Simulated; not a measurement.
Geometry relaxation, with input and output: Rh (part 1 of 3)

Rh (17 atoms in the cell), computed with DFT PBEsol, scalar-relativistic, plane waves, PAW, no spin polarisation.

The structure derives from an entry of the Crystallography Open Database. It belongs to a series of runs on one base structure; here: wire along [1 1 0], 17 atoms a period.

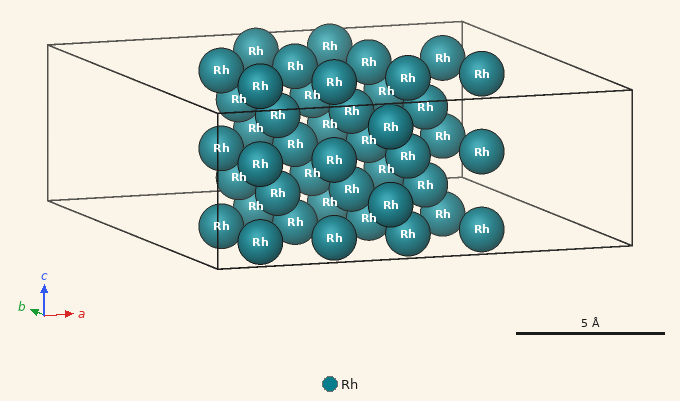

**Figure 1.** The structure as given in the input (spheres-only view of the 2 repeat of the cell, with the vacuum cut short, seen slightly off an axis). An atom can appear more than once, as a periodic image.

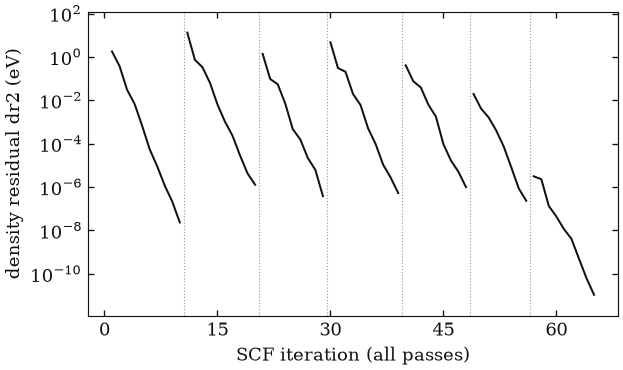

**Figure 2.** Convergence of the self-consistent field: density residual dr2 against the SCF iteration. The dotted lines part the SCF passes of the relaxation: geometry steps, rejected trials and re-solves on a re-selected basis. The 7 passes take 8 to 10 iterations each, 65 in all.

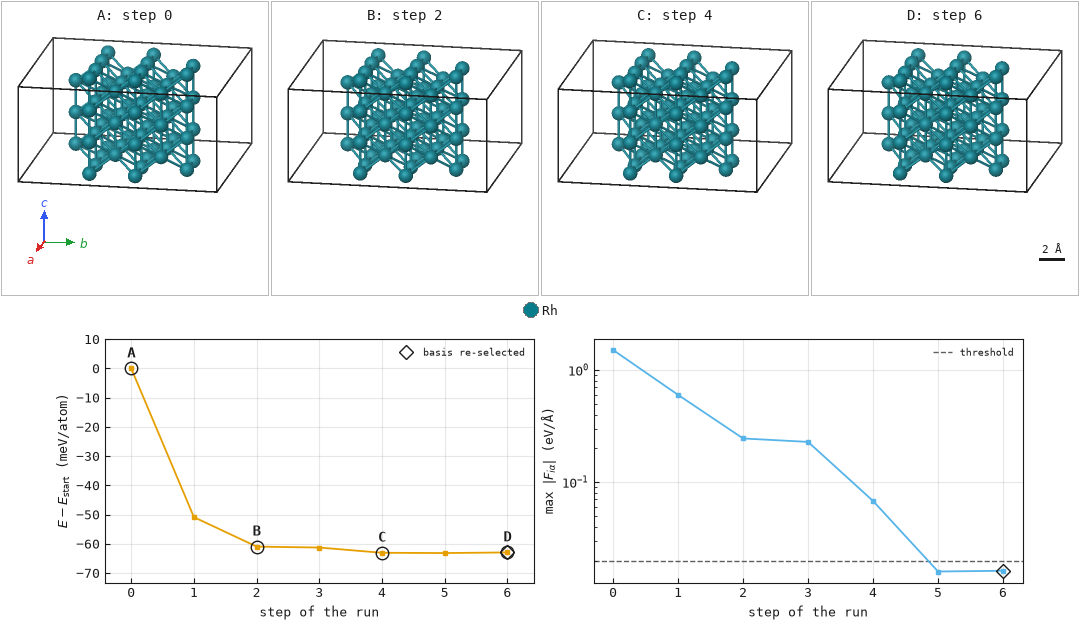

**Figure 3.** Frames of the relaxation (ball-and-stick view of the 3 repeat of the cell, with the vacuum cut short (origin shifted), seen slightly off an axis) above the curves, on which the letters mark them (the first geometry is step 0 here and step 1 in the log).

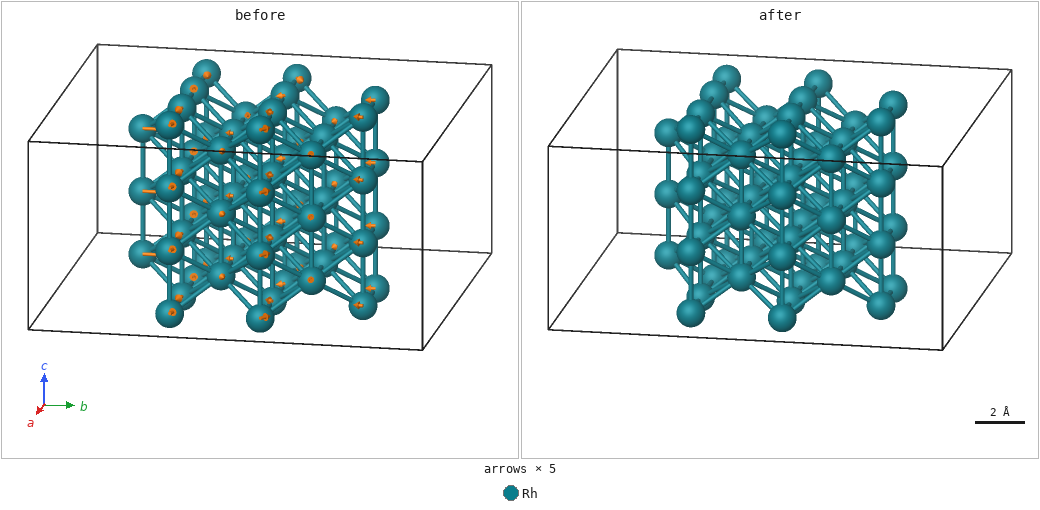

**Figure 4.** Before (left) and after (right) the relaxation, at one scale (ball-and-stick view of the 3 repeat of the cell, with the vacuum cut short (origin shifted), seen slightly off an axis). The orange arrows give the displacements (without the part carried along by the change of the cell), magnified 5 times. Rh8 moves most relative to the cell: 0.24 Å. Along the periodic axis the drawn cell goes c 8.019 → 7.811 Å (−2.6 %). Distances before and after: Rh5–Rh15 2.673 → 2.912 Å, Rh2–Rh15 2.673 → 2.446 Å, Rh5–Rh8 2.673 → 2.535 Å, Rh11–Rh16 2.673 → 2.570 Å. Among the angles that change: Rh5–Rh8–Rh15 90.0° → 100.8°, Rh5–Rh8–Rh15 60.0° → 70.1°, Rh5–Rh17–Rh12 60.0° → 64.2°. After 5 geometry steps the energy has fallen by 63.1 meV per atom. Largest force component: 1.5 eV/Å at the start, 0.016 eV/Å at the end. A last SCF at the same geometry on a re-selected plane-wave basis shifts the energy by +0.2 meV per atom. (Atoms are counted from 1 in the order of the input.)

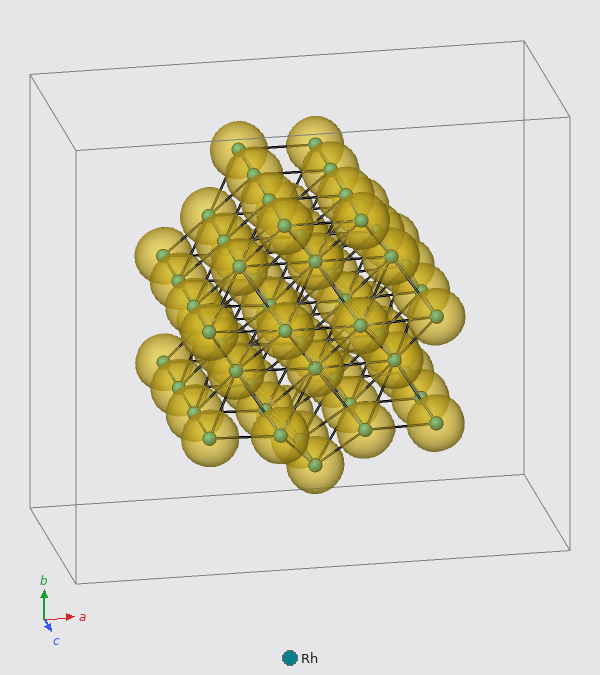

**Figure 5.** Isosurface of the valence pseudo-density at 0.8 e/Å³ (yellow), seen from the side, at a tilt. Sticks mark near contacts. At this value the density breaks into separate islands; it holds about 80 % of the electrons treated as valence (semicore included). It is pinched off along the Rh–Rh (2.45 Å), Rh–Rh (2.54 Å), Rh–Rh (2.58 Å) and Rh–Rh (2.62 Å) contacts. On the grid the lowest density along these lines, outside the cores, is 0.6 e/Å³ (Rh–Rh, 2.45 Å), 0.5 e/Å³ (Rh–Rh, 2.54 Å), 0.45 e/Å³ (Rh–Rh, 2.58 Å) and 0.43 e/Å³ (Rh–Rh, 2.62 Å). The fields are those of the smooth PAW valence density.

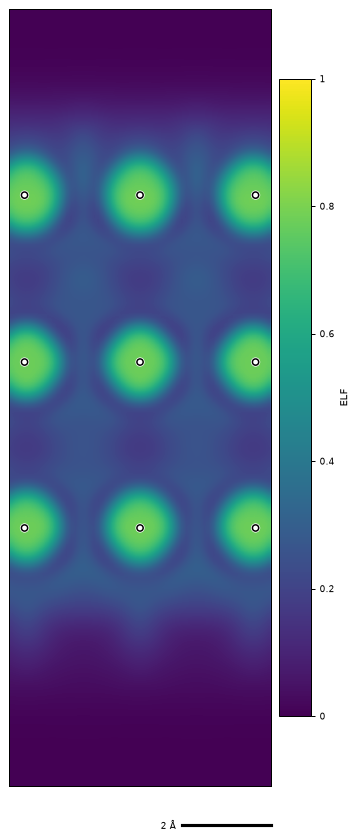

**Figure 6.** Electron localisation function on the (100) plane of the calculation cell, a cut from vacuum to vacuum. Circles mark the nuclei in the plane (Rh). Atoms in the plane: Rh. Rh–Rh (2.60 Å): the ELF is about 0.25 at the midpoint (no shared electron pair). Rh–Rh (2.60 Å): the ELF is about 0.25 at the midpoint; no shared electron pair. The strong features right at Rh lie inside the PAW spheres (semicore, d or f shells) and say nothing about bonding.

The input and output of the run follow.

Input:
```yaml
crystal:
  lattice:
    - [17.0, 0.0, 0.0]
    - [0.0, 18.7, 0.0]
    - [0.0, 0.0, 2.6728495601]
  atoms:
    - { symbol: Rh, position: [0.2641603329, 0.5505344933, 1.0] }
    - { symbol: Rh, position: [0.2641603329, 0.3483965201, 1.0] }
    - { symbol: Rh, position: [0.5786132224, 0.7526724664, 0.0] }
    - { symbol: Rh, position: [0.5786132224, 0.5505344933, 0.0] }
    - { symbol: Rh, position: [0.5786132224, 0.3483965201, 0.0] }
    - { symbol: Rh, position: [0.5, 0.6516034799, 0.5] }
    - { symbol: Rh, position: [0.5, 0.4494655067, 0.5] }
    - { symbol: Rh, position: [0.5, 0.2473275336, 0.5] }
    - { symbol: Rh, position: [0.3427735553, 0.6516034799, 0.5] }
    - { symbol: Rh, position: [0.3427735553, 0.4494655067, 0.5] }
    - { symbol: Rh, position: [0.6572264447, 0.6516034799, 0.5] }
    - { symbol: Rh, position: [0.6572264447, 0.4494655067, 0.5] }
    - { symbol: Rh, position: [0.4213867776, 0.7526724664, 1.0] }
    - { symbol: Rh, position: [0.4213867776, 0.5505344933, 1.0] }
    - { symbol: Rh, position: [0.4213867776, 0.3483965201, 1.0] }
    - { symbol: Rh, position: [0.7358396671, 0.5505344933, 0.0] }
    - { symbol: Rh, position: [0.7358396671, 0.3483965201, 0.0] }
basis:
  ecutwfc: 420
kpoints:
  mp_grid: { grid: [1, 1, 20] }
hamiltonian:
  xc: pbesol
scf:
  occupations: { method: gaussian, width: 0.05 }
output:
  forces: true
  stress: true
  eigenvalues: true
  populations: true
  write_density: true
  write_potential: true
  elf: true
  volumetric_format: npy
relax:
  adjacent_minimum: "off"
  f_tol: 0.02
  max_steps: 45
  cell: { fix: [a, b, alpha, beta, gamma], stress_tol: 0.03 }
```

Run as:
```bash
dft run input.yaml --threads 4 --pin off --max-ram 11264MiB --backend cpu --events-out ev --progress --plain --runs-dir out
```

What the program printed:
```
Engine: dft, x86_64-unknown-linux-gnu
Pseudopotentials: kind: paw
Pseudopotential: Rh, paw, valence charge 17, recommended cutoff 420 eV (normal), Rh.paw
Functional definition: PBEsol
  exchange = pbesol_x
  correlation = pbesol_c
Crystal: 17 atoms, lattice volume = 849.699 Å³
Basis set: ecut = 420 eV, 16707 PW (Γ), exchange–correlation on 240×250×36 points (8 copies of the dense FFT grid, shifted against one another)
Bands: 174, of which v1, the nominal top of the filled ones, is band 145 counted from 1 (144 counted from 0)
Symmetry: 4 space group operations
Space group: Pmm2 (ITA 25), of the structure as read, at distance tolerance 9.5e-5 Å
k-points: 11 of 20
Non-local potential: Rh, projectors of the file, l = 0: 3, l = 1: 2, l = 2: 2, l = 3: 1
PAW form: soft (Blöchl's): semilocal exchange-correlation on the pseudo side does not see the compensation charge
PAW frozen core: Rh, regenerated for the run's functional, and the local potential with it (the file was generated under x = pbe(κ = 0.804, μ = 0.2195149727645171), c = pbe(β = 0.06672455060314922))
PAW one-centre angular grid: Rh, 590 points (default); XC on 64 Gauss nodes
Initial density: superposition of atomic densities (neutral atoms: chi_scale 0, normalization atom), corrected by the library's trained network
Initial wavefunctions: pseudopotential atomic-orbital guess
Functional: x = pbesol(κ = 0.804, μ = 0.12345679012345678), c = pbesol(β = 0.046)
SCF iter   1: F=—  HF=-107741.105749 eV  |F-HF|=—  |Δ(HF+E_count)|=         —  Δρ=9.24e-3  dr2=1.78e0  ethr=1.77e-3  ⟨swp⟩=7.9  Hψ=8027  notcnv=0  defer=56
preconditioner: auto → LDOS  [metal: Δε(μ)=0.010 eV  Ē_g=4.822 eV  σ=0.050 eV  W_gap=0.11  n_scr=128 (ndim 8)  ℏωp=15.8 eV  f_vac=0.632  D(μ)=31.82/eV (n_scr^D=238)  β→1.0]
SCF iter   2: F=—  HF=-107741.093064 eV  |F-HF|=—  |Δ(HF+E_count)|=   1.27e-2  Δρ=6.96e-3  dr2=3.78e-1  ethr=6.15e-4  ⟨swp⟩=2.0  Hψ=3187  notcnv=0  defer=173
SCF iter   3: F=—  HF=-107741.024885 eV  |F-HF|=—  |Δ(HF+E_count)|=   6.82e-2  Δρ=1.31e-3  dr2=3.07e-2  ethr=1.31e-4  ⟨swp⟩=2.7  Hψ=3702  notcnv=0  defer=173
SCF iter   4: F=—  HF=-107741.026145 eV  |F-HF|=—  |Δ(HF+E_count)|=   1.26e-3  Δρ=4.48e-4  dr2=6.76e-3  ethr=1.06e-5  ⟨swp⟩=2.2  Hψ=2838  notcnv=0  defer=168
SCF iter   5: F=—  HF=-107741.027081 eV  |F-HF|=—  |Δ(HF+E_count)|=   9.36e-4  Δρ=1.76e-4  dr2=6.71e-4  ethr=2.34e-6  ⟨swp⟩=1.7  Hψ=2316  notcnv=0  defer=168
SCF iter   6: F=—  HF=-107741.027415 eV  |F-HF|=—  |Δ(HF+E_count)|=   3.34e-4  Δρ=5.79e-5  dr2=5.54e-5  ethr=2.32e-7  ⟨swp⟩=2.0  Hψ=2383  notcnv=0  defer=168
SCF iter   7: F=—  HF=-107741.026895 eV  |F-HF|=—  |Δ(HF+E_count)|=   5.20e-4  Δρ=2.26e-5  dr2=9.12e-6  ethr=1.92e-8  ⟨swp⟩=2.1  Hψ=2413  notcnv=0  defer=168
SCF iter   8: F=—  HF=-107741.026908 eV  |F-HF|=—  |Δ(HF+E_count)|=   1.31e-5  Δρ=9.25e-6  dr2=1.17e-6  ethr=3.16e-9  ⟨swp⟩=2.2  Hψ=2544  notcnv=0  defer=168
SCF iter   9: F=—  HF=-107741.026911 eV  |F-HF|=—  |Δ(HF+E_count)|=   3.00e-6  Δρ=3.50e-6  dr2=2.15e-7  ethr=4.04e-10  ⟨swp⟩=2.6  Hψ=2621  notcnv=0  defer=168
SCF iter  10: F=-107741.026912 eV  HF=-107741.026912 eV  |F-HF|=4.33e-8  |Δ(HF+E_count)|=   3.70e-7  Δρ=1.42e-6  dr2=2.34e-8  ethr=3.46e-11  ⟨swp⟩=21.9  Hψ=16042  notcnv=0
SCF 1 converged in 10 iterations: F = -107741.026912 eV  dr2 = 2.34e-8
  greatest PAW one-centre occupation: 1.000 electrons in one spin orbital (limit 2), on the Rh atom at site 13 (counted from 0), in its partial waves of l = 0
relax step   1: F+E_penalty+E_count = -107741.02691160 eV  Δ(F+E_penalty+E_count) = +0.000e0 eV  max|allowed force component| = 1.502e0 eV/Å  Δτ_max = 0.0000 Å  P = -3.932 GPa  Ω = 849.699 Å³  fix = [a, b, alpha, beta, gamma]  reactions: a -3.576, b -3.250 GPa  (10 SCF iters, dr2 threshold 1.00e-7 eV, accepted)
Crystal: 17 atoms, lattice volume = 819.972 Å³
Basis set: ecut = 420 eV, 16139 PW (Γ), exchange–correlation on 240×250×36 points (8 copies of the dense FFT grid, shifted against one another)
Initial density: handed on by an earlier stage of this run
Initial wavefunctions: those handed on with the density
SCF iter   1: F=—  HF=-107742.334660 eV  |F-HF|=—  |Δ(HF+E_count)|=         —  Δρ=2.38e-2  dr2=1.31e1  ethr=3.10e-3  ⟨swp⟩=6.0  Hψ=6769  notcnv=0  defer=36
preconditioner: auto → LDOS  [metal: Δε(μ)=0.015 eV  Ē_g=5.386 eV  σ=0.050 eV  W_gap=0.17  n_scr=132 (ndim 8)  ℏωp=16.0 eV  f_vac=0.647  D(μ)=28.73/eV (n_scr^D=180)  β→1.0]
SCF iter   2: F=—  HF=-107741.941209 eV  |F-HF|=—  |Δ(HF+E_count)|=   3.93e-1  Δρ=1.08e-2  dr2=7.39e-1  ethr=3.10e-3  ⟨swp⟩=2.0  Hψ=2560  notcnv=0  defer=184
SCF iter   3: F=—  HF=-107741.928465 eV  |F-HF|=—  |Δ(HF+E_count)|=   1.27e-2  Δρ=6.00e-3  dr2=3.37e-1  ethr=2.56e-4  ⟨swp⟩=3.7  Hψ=3635  notcnv=0  defer=184
SCF iter   4: F=—  HF=-107741.894483 eV  |F-HF|=—  |Δ(HF+E_count)|=   3.40e-2  Δρ=2.27e-3  dr2=6.50e-2  ethr=1.17e-4  ⟨swp⟩=2.3  Hψ=2654  notcnv=0  defer=184
SCF iter   5: F=—  HF=-107741.891302 eV  |F-HF|=—  |Δ(HF+E_count)|=   3.18e-3  Δρ=6.42e-4  dr2=6.45e-3  ethr=2.25e-5  ⟨swp⟩=1.5  Hψ=1875  notcnv=0  defer=184
SCF iter   6: F=—  HF=-107741.891705 eV  |F-HF|=—  |Δ(HF+E_count)|=   4.03e-4  Δρ=2.75e-4  dr2=1.03e-3  ethr=2.23e-6  ⟨swp⟩=2.2  Hψ=2672  notcnv=0  defer=184
SCF iter   7: F=—  HF=-107741.891564 eV  |F-HF|=—  |Δ(HF+E_count)|=   1.42e-4  Δρ=1.24e-4  dr2=2.33e-4  ethr=3.57e-7  ⟨swp⟩=1.5  Hψ=2253  notcnv=0  defer=184
SCF iter   8: F=—  HF=-107741.891615 eV  |F-HF|=—  |Δ(HF+E_count)|=   5.18e-5  Δρ=4.59e-5  dr2=2.85e-5  ethr=8.05e-8  ⟨swp⟩=1.9  Hψ=2236  notcnv=0  defer=184
SCF iter   9: F=—  HF=-107741.891627 eV  |F-HF|=—  |Δ(HF+E_count)|=   1.14e-5  Δρ=1.63e-5  dr2=4.22e-6  ethr=9.88e-9  ⟨swp⟩=2.1  Hψ=2597  notcnv=0  defer=184
SCF iter  10: F=-107741.891631 eV  HF=-107741.891631 eV  |F-HF|=2.24e-7  |Δ(HF+E_count)|=   4.11e-6  Δρ=8.27e-6  dr2=1.28e-6  ethr=5.88e-10  ⟨swp⟩=23.2  Hψ=18180  notcnv=0
SCF 2 converged in 10 iterations: F = -107741.891631 eV  dr2 = 1.28e-6
[... from here on the iterations of each SCF are left out, up to the last one ...]
relax step   2: F+E_penalty+E_count = -107741.89163067 eV  Δ(F+E_penalty+E_count) = -8.647e-1 eV  max|allowed force component| = 5.985e-1 eV/Å  Δτ_max = 0.1996 Å  P = +2.003 GPa  Ω = 819.972 Å³  energy of the carried Pulay correction = +4.193e-3 eV  fix = [a, b, alpha, beta, gamma]  reactions: a +1.843, b +1.841 GPa  (10 SCF iters, dr2 threshold 1.70e-6 eV, accepted)
Crystal: 17 atoms, lattice volume = 827.925 Å³
Basis set: ecut = 420 eV, 16267 PW (Γ), exchange–correlation on 240×250×36 points (8 copies of the dense FFT grid, shifted against one another)
preconditioner: auto → LDOS  [metal: Δε(μ)=0.004 eV  Ē_g=5.183 eV  σ=0.050 eV  W_gap=0.05  n_scr=132 (ndim 8)  ℏωp=16.0 eV  f_vac=0.641  D(μ)=35.03/eV (n_scr^D=284)  β→1.0]
SCF 3 converged in 9 iterations: F = -107742.062874 eV  dr2 = 3.84e-7
relax step   3: F+E_penalty+E_count = -107742.06287438 eV  Δ(F+E_penalty+E_count) = -1.712e-1 eV  max|allowed force component| = 2.448e-1 eV/Å  Δτ_max = 0.0772 Å  P = -0.204 GPa  Ω = 827.925 Å³  energy of the carried Pulay correction = +3.057e-3 eV  fix = [a, b, alpha, beta, gamma]  reactions: a -0.243, b -0.180 GPa  (9 SCF iters, dr2 threshold 1.70e-6 eV, accepted)
```

The PBEsol cell relaxation behind this (17 atoms in its input) took 3.3 min on 4 threads of AMD EPYC 9R45 (Zen 5), with a peak memory of 3.3 GiB. The host was shared with other jobs. The program was a development build.
